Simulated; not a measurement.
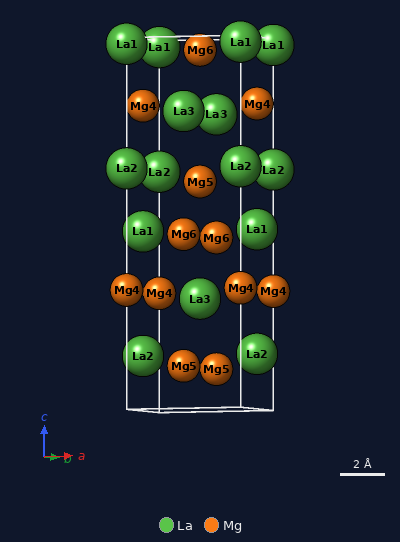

The structure as given in the input (spheres-only view of the cell 2 times as large as that of the calculation, set on its symmetry axes, seen at an oblique angle; atoms are numbered from 1 in the order of the input). An atom can appear more than once, as a periodic image.

Run report: LaMg, single-point calculation

- system: LaMg (6 atoms in the cell)
- method: DFT PBEsol, scalar-relativistic, plane waves, PAW, no spin polarisation

The structure derives from a Materials Project entry. Figures and captions count atoms from 1; the log counts them from 0 in places.

### Log
```
Engine: dft, aarch64-unknown-linux-gnu
Pseudopotentials: kind: paw
Pseudopotential: La, paw, valence charge 11, recommended cutoff 420 eV (normal), La.paw
Pseudopotential: Mg, paw, valence charge 10, recommended cutoff 420 eV (normal), Mg.paw
Functional definition: PBEsol
  exchange = pbesol_x
  correlation = pbesol_c
Crystal: 6 atoms, lattice volume = 184.583 Å³
Basis set: ecut = 420 eV, 3637 PW (Γ), exchange–correlation on 54×80×120 points (8 copies of the dense FFT grid, shifted against one another)
Bands: 38, of which v1, the nominal top of the filled ones, is band 32 counted from 1 (31 counted from 0)
Symmetry: 4 space group operations
Space group: Amm2 (ITA 38), of the structure as read, at distance tolerance 5.7e-5 Å
k-points: 124 of 600 (time reversal used)
Non-local potential: La, projectors of the file, l = 0: 3, l = 1: 2, l = 2: 2, l = 3: 3
Non-local potential: Mg, projectors of the file, l = 0: 3, l = 1: 2, l = 2: 1
PAW form: soft (Blöchl's): semilocal exchange-correlation on the pseudo side does not see the compensation charge
PAW frozen core: La, regenerated for the run's functional, and the local potential with it (the file was generated under x = pbe(κ = 0.804, μ = 0.2195149727645171), c = pbe(β = 0.06672455060314922))
PAW frozen core: Mg, regenerated for the run's functional, and the local potential with it (the file was generated under x = pbe(κ = 0.804, μ = 0.2195149727645171), c = pbe(β = 0.06672455060314922))
PAW one-centre angular grid: La, 590 points (default); XC on 64 Gauss nodes
PAW one-centre angular grid: Mg, 110 points (default); XC on 64 Gauss nodes
Initial density: superposition of atomic densities (neutral atoms: chi_scale 0, normalization atom), corrected by the library's trained network
Initial wavefunctions: pseudopotential atomic-orbital guess
Functional: x = pbesol(κ = 0.804, μ = 0.12345679012345678), c = pbesol(β = 0.046)
SCF iter   1: F=—  HF=-24220.278303 eV  |F-HF|=—  |Δ(HF+E_count)|=         —  Δρ=4.10e-3  dr2=8.33e-2  ethr=1.77e-3  ⟨swp⟩=9.8  Hψ=23949  notcnv=0
preconditioner: auto → Kerker (q_TF=auto, 2.281 Å⁻¹)  [metal: Δε(μ)=0.004 eV  Ē_g=2.385 eV  σ=0.050 eV  W_gap=0.05  n_scr=42 (ndim 8)  ℏωp=10.6 eV  f_vac=0.000  D(μ)=6.60/eV (n_scr^D=54)]
SCF iter   2: F=—  HF=-24220.273905 eV  |F-HF|=—  |Δ(HF+E_count)|=   4.40e-3  Δρ=2.02e-3  dr2=1.12e-2  ethr=1.32e-4  ⟨swp⟩=3.3  Hψ=9283  notcnv=0  defer=191
SCF iter   3: F=—  HF=-24220.272681 eV  |F-HF|=—  |Δ(HF+E_count)|=   1.22e-3  Δρ=7.71e-4  dr2=2.27e-3  ethr=1.78e-5  ⟨swp⟩=2.5  Hψ=6687  notcnv=0  defer=191
SCF iter   4: F=—  HF=-24220.272388 eV  |F-HF|=—  |Δ(HF+E_count)|=   2.93e-4  Δρ=1.45e-4  dr2=9.16e-5  ethr=3.61e-6  ⟨swp⟩=2.0  Hψ=5460  notcnv=0  defer=191
SCF iter   5: F=—  HF=-24220.272386 eV  |F-HF|=—  |Δ(HF+E_count)|=   2.05e-6  Δρ=5.19e-5  dr2=6.62e-6  ethr=1.45e-7  ⟨swp⟩=2.8  Hψ=8579  notcnv=0  defer=191
SCF iter   6: F=—  HF=-24220.272385 eV  |F-HF|=—  |Δ(HF+E_count)|=   8.92e-7  Δρ=1.25e-5  dr2=5.11e-7  ethr=1.05e-8  ⟨swp⟩=2.0  Hψ=5805  notcnv=0  defer=191
SCF iter   7: F=-24220.272385 eV  HF=-24220.272385 eV  |F-HF|=5.40e-8  |Δ(HF+E_count)|=   9.90e-8  Δρ=3.37e-6  dr2=6.94e-8  ethr=1.59e-10  ⟨swp⟩=15.6  Hψ=26182  notcnv=0
SCF 1 converged in 7 iterations: F = -24220.272385 eV  dr2 = 6.94e-8
  greatest PAW one-centre occupation: 1.000 electrons in one spin orbital (limit 2), on the Mg atom at site 3 (counted from 0), in its partial waves of l = 0
```

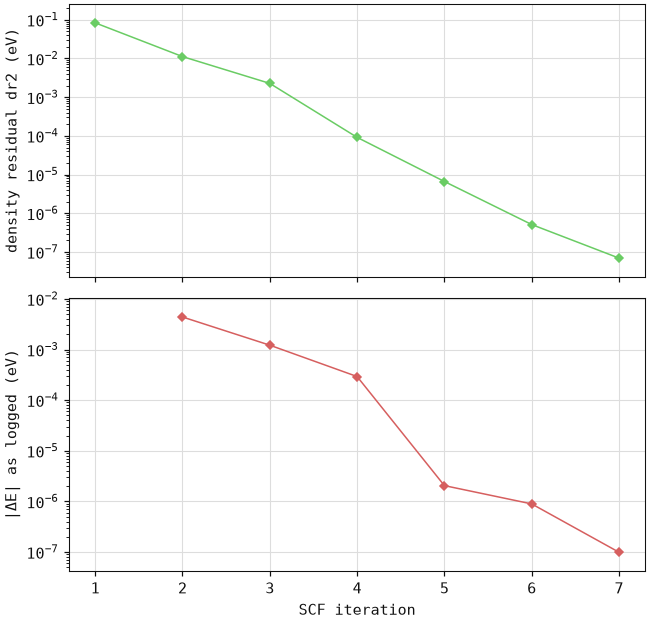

Convergence of the self-consistent field: density residual dr2 and size of the energy change against the SCF iteration. The residual falls at every step.

```
SCF converged after 7 iterations
Free energy (F): -24220.272385 eV
Harris-Foulkes:  -24220.272385 eV  (|F-HF|=5.40e-8)
Internal energy: -24220.263915 eV  (E = F + TS)
E sigma→0 (E₀):  -24220.268150 eV
Entropy (-TS):   -0.008471 eV (-1.412 meV/atom)
Fermi energy:    8.478104 eV
--- Per-component energies (eV) ---
  E_band       = -1192.294666
  E_kinetic    = 800.803578
  E_local      = -6040.171672  (includes V_loc(G=0)·N_el)
  E_nonlocal   = 578.338990
  E_hartree    = 2145.819796
  E_xc         = -497.846661
  E_vxc        = -549.038031  (∫ρ·V_xc dr)
  E_paw        = -16828.460356  (= ΣΔE_a)
  E_vpaw       = -273.869141  (= ΣTr[D̂ρ^β])
  E_aug_tail   = -0.000005  (compensation charges beyond the density's cutoff)
  E_ewald      = -4379.432699
  E_core_change = 0.685115  (= ΣΔE_core)
  E_smearing   = -0.008471  (= −TS)
  E_closure    = 0.000000  (closes the sum)
  Σ components = -24220.272385   (vs F -24220.272385, Δ=0.00e0)
--- Forces (eV/Å), atoms counted from 1 ---
  atom   1  La    -0.00000000     0.00000000     0.06838135
  atom   2  La     0.00000000    -0.00000000     0.04725075
  atom   3  La     0.00000000    -0.00000000    -0.07735940
  atom   4  Mg     0.00000000    -0.00000000     0.13379854
  atom   5  Mg    -0.00000000     0.00000000    -0.10412620
  atom   6  Mg     0.00000000    -0.00000000    -0.06789684
  max |Σ_I F_I| component: 4.82e-5 eV/Å
--- Stress (GPa, compression-positive) ---
       -1.526096      -0.000000      -0.000000
       -0.000000      -1.613205       0.000000
       -0.000000       0.000000      -1.482406
  P = ⅓ Tr σ = -1.5406 GPa (-15.406 kbar)
--- Band table (eV; the first three rows and the last of 124) ---
  k-point 0: bands = ["-66.7666", "-66.7481", "-66.7076", "-33.7126", "-33.7094", "-33.7090", "-33.6999", "-33.6857", "-33.6843", "-33.6528", "-33.6511", "-33.6505", "-24.4970", "-24.3031", "-24.1061", "-8.5021", "-8.3012", "-8.1927", "-7.9561", "-7.8165", "-7.8048", "-7.7567", "-7.4393", "-7.3852", "3.5822", "5.1005", "5.9600", "7.5421", "7.8501", "7.9975", "8.2387", "8.2985", "8.7183", "9.1709", "9.2467", "9.7774", "9.8857", "9.9156"]
  k-point 1: bands = ["-66.7666", "-66.7481", "-66.7076", "-33.7126", "-33.7094", "-33.7090", "-33.6999", "-33.6857", "-33.6843", "-33.6528", "-33.6511", "-33.6505", "-24.4969", "-24.3032", "-24.1061", "-8.5054", "-8.2993", "-8.1863", "-7.9628", "-7.8173", "-7.7999", "-7.7558", "-7.4428", "-7.3853", "3.6088", "5.0633", "5.9504", "7.5665", "7.8529", "7.9551", "8.1826", "8.2922", "8.7727", "9.1617", "9.3378", "9.7741", "9.8757", "9.9135"]
  k-point 2: bands = ["-66.7666", "-66.7481", "-66.7076", "-33.7126", "-33.7094", "-33.7090", "-33.6999", "-33.6857", "-33.6843", "-33.6528", "-33.6511", "-33.6505", "-24.4966", "-24.3037", "-24.1059", "-8.5137", "-8.2944", "-8.1699", "-7.9790", "-7.8194", "-7.7886", "-7.7533", "-7.4521", "-7.3857", "3.6865", "4.9494", "5.9490", "7.5867", "7.8805", "7.8816", "7.9559", "8.3971", "8.9184", "9.1356", "9.4993", "9.7657", "9.8624", "9.9076"]
  k-point 123: bands = ["-66.7666", "-66.7480", "-66.7076", "-33.7148", "-33.7107", "-33.7092", "-33.6991", "-33.6862", "-33.6842", "-33.6531", "-33.6526", "-33.6504", "-24.4401", "-24.1830", "-24.1183", "-8.5419", "-8.5174", "-8.4572", "-8.1887", "-8.1521", "-7.8400", "-7.7669", "-7.6224", "-7.5934", "5.8236", "5.9381", "6.1108", "7.6824", "7.9063", "7.9089", "8.0185", "8.7921", "8.8248", "9.2494", "9.3129", "9.6638", "9.7796", "9.8725"]
--- Bader charges: 6 sites ---
  site symbol  charge [e]  shift [e]
     0     La      0.0794     0.0000
     1     La      0.1536     0.0000
     2     La      0.4016     0.0000
     3     Mg     -0.3106     0.0000
     4     Mg     -0.1600     0.0000
     5     Mg     -0.1640     0.0000
  estimated error of the sums over rays = 7.2e-4 e
```

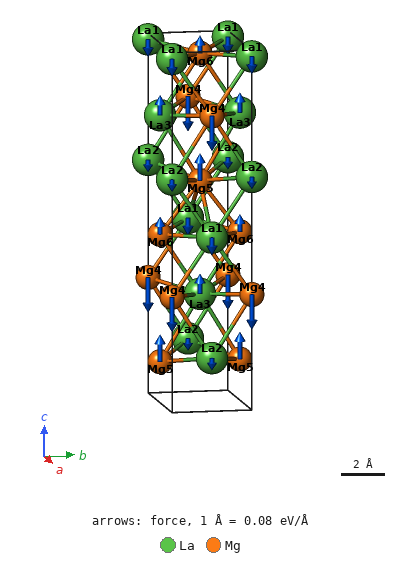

Forces on the atoms as blue arrows (ball-and-stick view of the cell 2 times as large as that of the calculation, set on its symmetry axes, seen slightly off an axis; atoms are numbered from 1 in the order of the input). The largest act on Mg4 (0.13 eV/Å); Mg5 (0.10 eV/Å); La3 (0.08 eV/Å); La1 (0.07 eV/Å), among others. The geometry is not a stationary point of this energy.

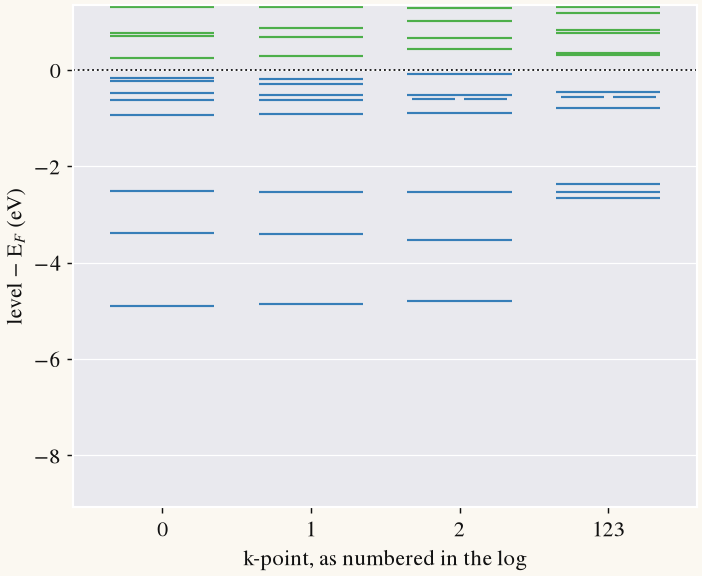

Kohn–Sham levels near the Fermi level (dotted) at the few k-points that the log prints; levels within 0.02 eV of each other stand side by side. The system is metallic on the full mesh.

The run was set up as follows.

### The input
```yaml
crystal:
  lattice:
    - [0.0, 3.805538, 0.0]
    - [5.688446, 0.0, 0.0]
    - [0.0, -1.902769, -8.526715]
  atoms:
    - { symbol: La, position: [0.982933, 0.0, 0.965866] }
    - { symbol: La, position: [0.647865, 0.0, 0.29573] }
    - { symbol: La, position: [0.799336, 0.5, 0.598672] }
    - { symbol: Mg, position: [0.320947, 0.0, 0.641894] }
    - { symbol: Mg, position: [0.114164, 0.5, 0.228328] }
    - { symbol: Mg, position: [0.468088, 0.5, 0.936176] }
basis:
  ecutwfc: 420
  fft_grid_basis: typed
kpoints:
  mp_grid: { grid: [10, 6, 10] }
hamiltonian:
  xc: pbesol
  pseudopotentials: { kind: paw }
scf:
  occupations: { method: gaussian, width: 0.05 }
output:
  forces: true
  stress: true
  eigenvalues: true
  bader: true
  write_density: true
  volumetric_format: npy
```

Launched with:
```bash
dft run input.yaml --threads 2 --pin off --max-ram 4096MiB --backend cpu --events-out ev --progress --plain --runs-dir out
```

### Results in brief

- outcome: converged
- space group (tolerance 0.01 Å): Amm2 (38)
- electrons treated: 63
- free energy: −24220.2724 eV
- Fermi energy: 8.478 eV
- gap on the k-point mesh: none (metallic)
- pressure: −1.54 GPa
- largest force (length of the vector): 0.134 eV/Å
- hardware: 2 threads of Arm Neoverse N1, 98 GiB of memory available, shared host
- wall time: 1.9 min (CPU time 3.7 min)
- peak memory: 0.81 GiB
